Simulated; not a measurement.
ScIr₃: single-point calculation

The run: single-point calculation of ScIr₃ (Pm-3m, 16 atoms in the cell). Method and program: DFT PBEsol, scalar-relativistic, plane waves, PAW, no spin polarisation.

The structure derives from a Materials Project entry. It belongs to a series of runs on one base structure; here: the relaxed cell repeated 4 times. Figures and captions count atoms from 1; the log counts them from 0 in places.

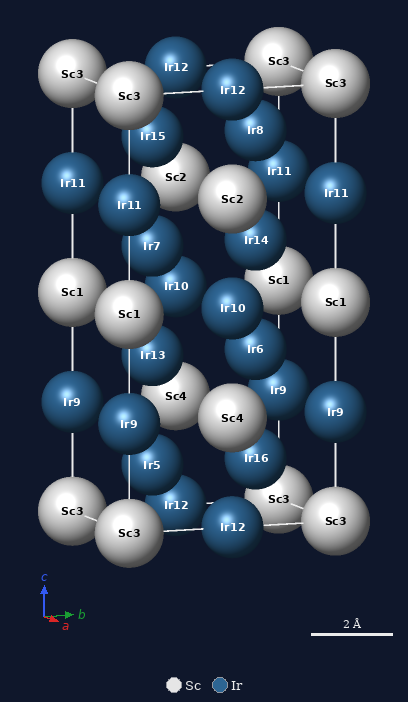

The structure (spheres-only view of the cell of the calculation, seen slightly off an axis; atoms are numbered from 1 in the order of the input).

Input file
```yaml
crystal:
  lattice:
    - [0.0, 0.0, -3.8960286913]
    - [-3.8960286913, 3.8960286913, 0.0]
    - [7.7920573827, 7.7920573827, 0.0]
  atoms:
    - { symbol: Sc, position: [1.0, 0.0, 0.5] }
    - { symbol: Sc, position: [1.0, 0.5, 0.75] }
    - { symbol: Sc, position: [1.0, 0.0, 0.0] }
    - { symbol: Sc, position: [1.0, 0.5, 0.25] }
    - { symbol: Ir, position: [0.5, 0.25, 0.125] }
    - { symbol: Ir, position: [0.5, 0.75, 0.375] }
    - { symbol: Ir, position: [0.5, 0.25, 0.625] }
    - { symbol: Ir, position: [0.5, 0.75, 0.875] }
    - { symbol: Ir, position: [1.0, 0.0, 0.25] }
    - { symbol: Ir, position: [1.0, 0.5, 0.5] }
    - { symbol: Ir, position: [1.0, 0.0, 0.75] }
    - { symbol: Ir, position: [1.0, 0.5, 0.0] }
    - { symbol: Ir, position: [0.5, 0.25, 0.375] }
    - { symbol: Ir, position: [0.5, 0.75, 0.625] }
    - { symbol: Ir, position: [0.5, 0.25, 0.875] }
    - { symbol: Ir, position: [0.5, 0.75, 0.125] }
basis:
  ecutwfc: 420
kpoints:
  mp_grid: { grid: [12, 9, 5] }
hamiltonian:
  xc: pbesol
scf:
  occupations: { method: gaussian, width: 0.15 }
output:
  forces: true
  stress: true
  eigenvalues: true
  write_density: true
  write_potential: true
  elf: true
  volumetric_format: npy
```

Machine: 2 threads of Arm Neoverse V1, 24 GiB of memory available, shared host.

Command:
```bash
dft run input.yaml --threads 2 --pin off --max-ram 5120MiB --backend cpu --events-out ev --progress --plain --runs-dir out
```

The program's output
```
Engine: dft, aarch64-unknown-linux-gnu
Pseudopotentials: kind: paw
Pseudopotential: Sc, paw, valence charge 11, recommended cutoff 420 eV (normal), Sc.paw
Pseudopotential: Ir, paw, valence charge 17, recommended cutoff 420 eV (normal), Ir.paw
Functional definition: PBEsol
  exchange = pbesol_x
  correlation = pbesol_c
Crystal: 16 atoms, lattice volume = 236.552 Å³
Basis set: ecut = 420 eV, 4651 PW (Γ), exchange–correlation on 54×80×150 points (8 copies of the dense FFT grid, shifted against one another)
Bands: 149, of which v1, the nominal top of the filled ones, is band 124 counted from 1 (123 counted from 0)
Symmetry: 32 space group operations
Space group: Pm-3m (ITA 221), of the structure as read, at distance tolerance 6.2e-5 Å
k-points: 105 of 540
Non-local potential: Sc, projectors of the file, l = 0: 3, l = 1: 2, l = 2: 3, l = 3: 1
Non-local potential: Ir, projectors of the file, l = 0: 3, l = 1: 2, l = 2: 2, l = 3: 1
PAW form: soft (Blöchl's): semilocal exchange-correlation on the pseudo side does not see the compensation charge
PAW frozen core: Sc, regenerated for the run's functional, and the local potential with it (the file was generated under x = pbe(κ = 0.804, μ = 0.2195149727645171), c = pbe(β = 0.06672455060314922))
PAW frozen core: Ir, regenerated for the run's functional, and the local potential with it (the file was generated under x = pbe(κ = 0.804, μ = 0.2195149727645171), c = pbe(β = 0.06672455060314922))
PAW one-centre angular grid: Sc, 590 points (default); XC on 64 Gauss nodes
PAW one-centre angular grid: Ir, 590 points (default); XC on 64 Gauss nodes
Initial density: superposition of atomic densities (neutral atoms: chi_scale 0, normalization atom), corrected by the library's trained network
Initial wavefunctions: pseudopotential atomic-orbital guess
Functional: x = pbesol(κ = 0.804, μ = 0.12345679012345678), c = pbesol(β = 0.046)
SCF iter   1: F=—  HF=-150043.507384 eV  |F-HF|=—  |Δ(HF+E_count)|=         —  Δρ=6.35e-3  dr2=4.71e-2  ethr=1.77e-3  ⟨swp⟩=4.4  Hψ=47420  notcnv=0
preconditioner: auto → Kerker (q_TF=auto, 2.750 Å⁻¹)  [metal: Δε(μ)=0.002 eV  Ē_g=9.714 eV  σ=0.150 eV  W_gap=0.01  n_scr=78 (ndim 8)  ℏωp=29.0 eV  f_vac=0.000  D(μ)=17.71/eV (n_scr^D=206)]
SCF iter   2: F=—  HF=-150043.503348 eV  |F-HF|=—  |Δ(HF+E_count)|=   4.04e-3  Δρ=3.11e-3  dr2=1.30e-2  ethr=1.90e-5  ⟨swp⟩=2.0  Hψ=20890  notcnv=0
SCF iter   3: F=—  HF=-150043.500747 eV  |F-HF|=—  |Δ(HF+E_count)|=   2.60e-3  Δρ=4.96e-4  dr2=4.23e-4  ethr=5.23e-6  ⟨swp⟩=2.0  Hψ=21626  notcnv=0
SCF iter   4: F=—  HF=-150043.500670 eV  |F-HF|=—  |Δ(HF+E_count)|=   7.70e-5  Δρ=9.68e-5  dr2=2.61e-5  ethr=1.71e-7  ⟨swp⟩=2.0  Hψ=20198  notcnv=0
SCF iter   5: F=—  HF=-150043.500305 eV  |F-HF|=—  |Δ(HF+E_count)|=   3.65e-4  Δρ=2.89e-5  dr2=1.82e-6  ethr=1.05e-8  ⟨swp⟩=2.0  Hψ=20292  notcnv=0
SCF iter   6: F=-150043.500305 eV  HF=-150043.500305 eV  |F-HF|=2.75e-8  |Δ(HF+E_count)|=   3.01e-7  Δρ=5.58e-6  dr2=6.16e-8  ethr=4.03e-11  ⟨swp⟩=8.7  Hψ=97703  notcnv=0
SCF 1 converged in 6 iterations: F = -150043.500305 eV  dr2 = 6.16e-8
  greatest PAW one-centre occupation: 1.000 electrons in one spin orbital (limit 2), on the Ir atom at site 15 (counted from 0), in its partial waves of l = 0
```

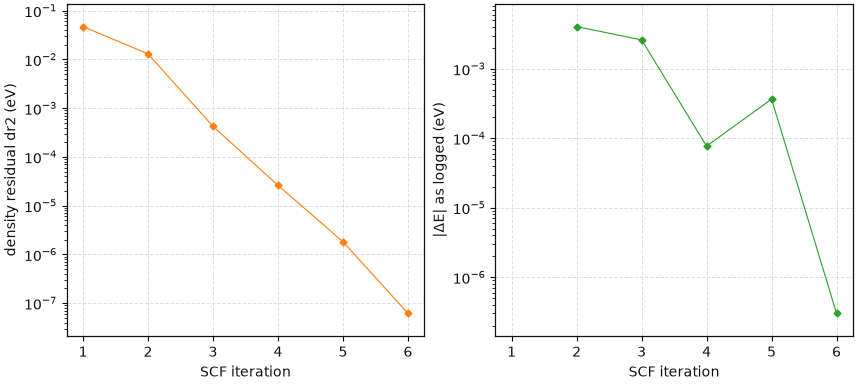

Convergence of the self-consistent field: density residual dr2 and size of the energy change against the SCF iteration. The residual falls at every step.

```
SCF converged after 6 iterations
Free energy (F): -150043.500305 eV
Harris-Foulkes:  -150043.500305 eV  (|F-HF|=2.75e-8)
Internal energy: -150043.301951 eV  (E = F + TS)
E sigma→0 (E₀):  -150043.401128 eV
Entropy (-TS):   -0.198354 eV (-12.397 meV/atom)
Fermi energy:    21.686588 eV
--- Per-component energies (eV) ---
  E_band       = -1740.740856
  E_kinetic    = 8545.471697
  E_local      = -16682.607200  (includes V_loc(G=0)·N_el)
  E_nonlocal   = 1249.753580
  E_hartree    = 6276.345806
  E_xc         = -3621.548037
  E_vxc        = -4124.290143  (∫ρ·V_xc dr)
  E_paw        = -112795.036583  (= ΣΔE_a)
  E_vpaw       = -3281.741631  (= ΣTr[D̂ρ^β])
  E_aug_tail   = 0.000637  (compensation charges beyond the density's cutoff)
  E_ewald      = -33019.381369
  E_core_change = 3.699518  (= ΣΔE_core)
  E_smearing   = -0.198354  (= −TS)
  E_closure    = -0.000000  (closes the sum)
  Σ components = -150043.500305   (vs F -150043.500305, Δ=0.00e0)
--- Forces (eV/Å), atoms counted from 1 ---
  atom   1  Sc    -0.00000000     0.00000000    -0.00000000
  atom   2  Sc    -0.00000000    -0.00000000    -0.00000000
  atom   3  Sc    -0.00000000     0.00000000    -0.00000000
  atom   4  Sc    -0.00000000     0.00000000    -0.00000000
  atom   5  Ir    -0.00000000     0.00000000    -0.00000000
  atom   6  Ir    -0.00000000     0.00000000    -0.00000000
  atom   7  Ir    -0.00000000     0.00000000    -0.00000000
  atom   8  Ir    -0.00000000     0.00000000    -0.00000000
  atom   9  Ir    -0.00000000    -0.00000000     0.00000000
  atom  10  Ir    -0.00000000     0.00000000    -0.00000000
  atom  11  Ir    -0.00000000    -0.00000000    -0.00000000
  atom  12  Ir    -0.00000000     0.00000000    -0.00000000
  atom  13  Ir     0.00000000     0.00000000     0.00000000
  atom  14  Ir    -0.00000000    -0.00000000    -0.00000000
  atom  15  Ir     0.00000000     0.00000000    -0.00000000
  atom  16  Ir    -0.00000000    -0.00000000    -0.00000000
  max |Σ_I F_I| component: 1.56e-25 eV/Å
--- Stress (GPa, compression-positive) ---
        0.034555      -0.014934       0.000000
       -0.014934       0.034555       0.000000
        0.000000       0.000000       0.100802
  P = ⅓ Tr σ = 0.0566 GPa (0.566 kbar)
--- Band table (eV; the first three rows and the last of 105) ---
  k-point 0: bands = ["-70.2325", "-70.2194", "-70.2194", "-70.1967", "-70.1967", "-70.1956", "-70.1877", "-70.1877", "-70.1820", "-70.1820", "-70.1788", "-70.1781", "-27.3433", "-27.3326", "-27.3326", "-27.3287", "-27.3285", "-27.3280", "-27.2611", "-27.2573", "-27.2573", "-27.1720", "-27.1720", "-27.1422", "-27.1004", "-27.1004", "-27.0196", "-27.0196", "-27.0133", "-27.0133", "-26.9949", "-26.9949", "-26.9801", "-26.9801", "-26.9768", "-26.9768", "-26.9764", "-26.9491", "-26.9380", "-26.9380", "-26.9147", "-26.9147", "-26.8692", "-26.8692", "-26.8609", "-26.8608", "-26.8604", "-26.8196", "-26.1934", "-26.1479", "-26.1479", "-26.1387", "-5.0619", "-5.0617", "-5.0545", "-5.0545", "-5.0343", "-5.0322", "-5.0322", "-5.0185", "-5.0185", "-5.0019", "-5.0017", "-5.0017", "12.4858", "14.0582", "14.0582", "15.3817", "15.7883", "15.7892", "16.0998", "16.1004", "16.1006", "16.4315", "16.4315", "16.5335", "16.5340", "16.6393", "16.6393", "16.6571", "16.6571", "16.7602", "16.7602", "17.0846", "17.0846", "17.1533", "17.4263", "17.4263", "17.6506", "18.0449", "18.2493", "18.2848", "18.2849", "18.6853", "18.6855", "18.8688", "18.8688", "19.0765", "19.1907", "19.1907", "19.7745", "19.7745", "19.7748", "19.8328", "19.8328", "20.0953", "20.1324", "20.1325", "20.3637", "20.3637", "20.4911", "20.4911", "20.9140", "20.9140", "21.0011", "21.0732", "21.1052", "21.1052", "21.2554", "21.8149", "21.8149", "21.8550", "21.8556", "22.3048", "22.3048", "22.7074", "22.7074", "23.2344", "23.7687", "23.7699", "23.7700", "24.6749", "24.6754", "24.6754", "24.8010", "24.8012", "25.0297", "25.0297", "25.0485", "25.0485", "25.2000", "25.2145", "25.2148", "25.3467", "25.3467", "26.0926", "26.0926", "26.1114", "26.1114"]
  k-point 1: bands = ["-70.2319", "-70.2237", "-70.2147", "-70.2004", "-70.1962", "-70.1923", "-70.1905", "-70.1849", "-70.1839", "-70.1805", "-70.1792", "-70.1782", "-27.3407", "-27.3325", "-27.3323", "-27.3291", "-27.3249", "-27.3207", "-27.2813", "-27.2558", "-27.2302", "-27.2193", "-27.1548", "-27.1516", "-27.1258", "-27.0487", "-27.0285", "-27.0180", "-27.0124", "-27.0048", "-27.0006", "-26.9945", "-26.9892", "-26.9799", "-26.9773", "-26.9749", "-26.9600", "-26.9495", "-26.9451", "-26.9367", "-26.9306", "-26.8958", "-26.8704", "-26.8686", "-26.8643", "-26.8626", "-26.8616", "-26.8242", "-26.1900", "-26.1574", "-26.1417", "-26.1385", "-5.0626", "-5.0616", "-5.0603", "-5.0432", "-5.0414", "-5.0336", "-5.0235", "-5.0229", "-5.0134", "-5.0055", "-5.0032", "-5.0026", "12.5563", "13.5363", "14.6335", "15.4291", "15.8277", "15.8405", "16.0859", "16.1303", "16.1428", "16.1478", "16.2916", "16.3627", "16.3963", "16.5439", "16.6189", "16.7481", "16.7958", "16.9090", "16.9481", "16.9776", "16.9937", "17.2438", "17.4662", "17.5932", "17.8575", "17.9184", "18.1940", "18.2485", "18.2687", "18.4237", "18.5628", "18.6311", "18.8035", "19.1259", "19.2160", "19.6526", "19.7249", "19.7971", "19.7998", "19.9191", "19.9398", "19.9906", "20.1297", "20.1427", "20.1629", "20.2391", "20.5883", "20.6060", "20.6526", "21.1181", "21.1426", "21.1887", "21.1988", "21.2517", "21.3611", "21.5273", "21.8045", "21.8439", "22.1204", "22.2566", "22.3145", "22.6139", "23.0615", "23.1367", "23.2530", "23.3007", "23.7225", "24.4373", "24.8281", "24.8706", "24.8771", "24.9317", "25.0056", "25.0456", "25.0945", "25.1090", "25.1454", "25.1826", "25.3291", "25.3559", "25.4893", "25.7414", "25.9153", "26.2015", "26.2318"]
  k-point 2: bands = ["-70.2301", "-70.2273", "-70.2098", "-70.2050", "-70.1950", "-70.1930", "-70.1890", "-70.1862", "-70.1824", "-70.1805", "-70.1794", "-70.1786", "-27.3357", "-27.3327", "-27.3316", "-27.3303", "-27.3158", "-27.3011", "-27.2980", "-27.2629", "-27.2372", "-27.2027", "-27.2017", "-27.1740", "-27.0848", "-27.0516", "-27.0132", "-27.0111", "-27.0098", "-27.0057", "-27.0053", "-26.9902", "-26.9847", "-26.9840", "-26.9800", "-26.9695", "-26.9607", "-26.9607", "-26.9371", "-26.9308", "-26.9306", "-26.8965", "-26.8805", "-26.8694", "-26.8660", "-26.8634", "-26.8519", "-26.8364", "-26.1811", "-26.1692", "-26.1387", "-26.1381", "-5.0643", "-5.0640", "-5.0562", "-5.0497", "-5.0314", "-5.0292", "-5.0279", "-5.0155", "-5.0144", "-5.0088", "-5.0076", "-5.0050", "12.7638", "13.0966", "15.2283", "15.5684", "15.7916", "15.8016", "15.9411", "15.9800", "16.1233", "16.1707", "16.2185", "16.2681", "16.3037", "16.3593", "16.4723", "16.5859", "16.8434", "17.0306", "17.1110", "17.2270", "17.2678", "17.2742", "17.4381", "17.6130", "17.8696", "17.9790", "18.0064", "18.1681", "18.2571", "18.2724", "18.3029", "18.4358", "19.0856", "19.3746", "19.3988", "19.4696", "19.4768", "19.5842", "19.8531", "19.8750", "19.9100", "19.9105", "19.9975", "20.1781", "20.2533", "20.4267", "20.5325", "20.8182", "20.9234", "21.0249", "21.1656", "21.4521", "21.5218", "21.5543", "21.6600", "21.7281", "21.8071", "21.8120", "21.8806", "21.9068", "22.2385", "22.5553", "22.6538", "22.9714", "23.1911", "23.3584", "23.5827", "23.8693", "24.8754", "24.9068", "24.9947", "24.9963", "25.0233", "25.0293", "25.0866", "25.1327", "25.1580", "25.3886", "25.4347", "25.5313", "25.5531", "25.6907", "25.7224", "26.0160", "26.3034"]
  k-point 104: bands = ["-70.2055", "-70.2035", "-70.2024", "-70.2004", "-70.1956", "-70.1956", "-70.1956", "-70.1956", "-70.1929", "-70.1909", "-70.1898", "-70.1878", "-27.4090", "-27.3863", "-27.3678", "-27.3513", "-27.2483", "-27.2415", "-27.2344", "-27.2244", "-27.1509", "-27.1411", "-27.1241", "-27.1219", "-27.1119", "-27.0952", "-27.0940", "-27.0839", "-27.0794", "-27.0750", "-27.0630", "-27.0586", "-26.9776", "-26.9723", "-26.9714", "-26.9650", "-26.9614", "-26.9433", "-26.9388", "-26.9302", "-26.9263", "-26.9116", "-26.9075", "-26.8979", "-26.8470", "-26.8333", "-26.8319", "-26.8229", "-26.1493", "-26.1451", "-26.1419", "-26.1398", "-5.0657", "-5.0647", "-5.0588", "-5.0577", "-5.0561", "-5.0547", "-5.0518", "-5.0499", "-5.0332", "-5.0318", "-5.0312", "-5.0292", "15.6350", "15.6818", "15.9692", "16.0291", "16.0839", "16.2448", "16.3203", "16.4471", "16.5987", "16.6708", "17.0873", "17.1328", "17.1742", "17.3170", "17.3846", "17.6106", "17.6387", "17.7355", "17.8354", "17.8605", "18.0064", "18.1156", "18.1222", "18.1700", "18.2602", "18.2618", "18.3159", "18.4529", "18.7061", "18.7236", "18.7299", "18.8273", "18.9031", "18.9182", "18.9409", "18.9615", "19.0720", "19.1188", "19.2486", "19.3920", "19.4902", "19.5714", "19.6681", "19.6718", "19.7158", "19.7711", "19.8073", "19.9407", "19.9803", "20.0144", "20.2213", "20.2736", "20.2904", "20.3753", "20.3901", "20.5343", "20.9070", "20.9194", "21.0743", "21.0790", "21.2940", "21.4279", "21.5034", "21.5765", "21.6462", "21.7447", "22.1943", "22.2689", "24.7154", "24.7897", "24.8089", "24.8875", "24.9264", "24.9266", "24.9990", "25.0181", "25.0235", "25.0291", "25.1220", "25.1447", "25.1629", "25.1667", "25.1695", "25.2367", "25.5583"]
```

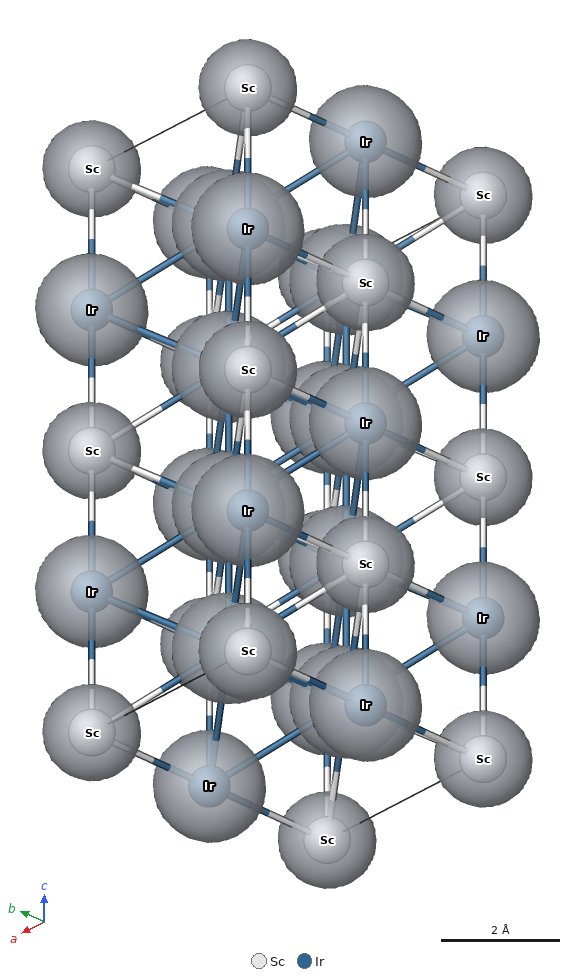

Isosurface of the valence pseudo-density at 1 e/Å³ (grey), seen at an oblique angle. Sticks mark near contacts. The outline is the calculation cell. At this value the density breaks into separate islands; it holds about 70 % of the electrons treated as valence (semicore included). It is pinched off along the Sc–Ir (2.75 Å) and Ir–Ir (2.75 Å) contacts. On the grid the lowest density along these lines, outside the cores, is 0.27 e/Å³ (Sc–Ir, 2.75 Å) and 0.42 e/Å³ (Ir–Ir, 2.75 Å). Core electrons are frozen (PAW), so the fields are smoothed inside the atomic spheres.

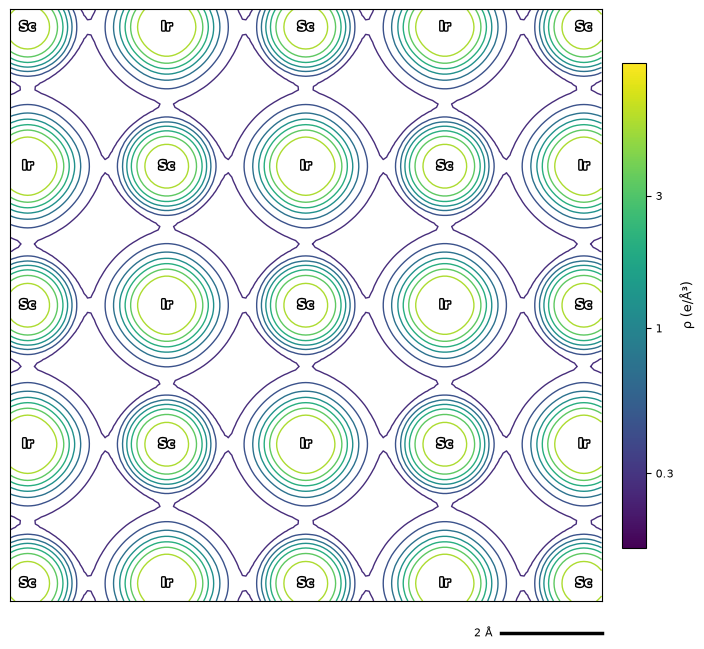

Valence charge density (pseudo) on the (100) plane of the calculation cell. Atoms in the plane: Sc and Ir. Sc–Ir (2.75 Å): ρ is about 0.31 e/Å³ halfway, with its minimum of 0.27 e/Å³ about 1.2 Å from Sc. Away from the nuclei the density in this plane falls to 0.16 e/Å³ at its lowest.

Summary

```tsv
quantity	value
outcome	converged
space group (tolerance 0.01 Å)	Pm-3m (221)
electrons treated	248
free energy	−150043.5003 eV
Fermi energy	21.687 eV
gap on the k-point mesh	none (metallic)
pressure	0.06 GPa
largest force (length of the vector)	under 0.001 eV/Å
wall time	2.4 min (CPU time 4.8 min)
peak memory	2.4 GiB
```

Remarks

Spin–orbit coupling is left out, which matters for Ir.
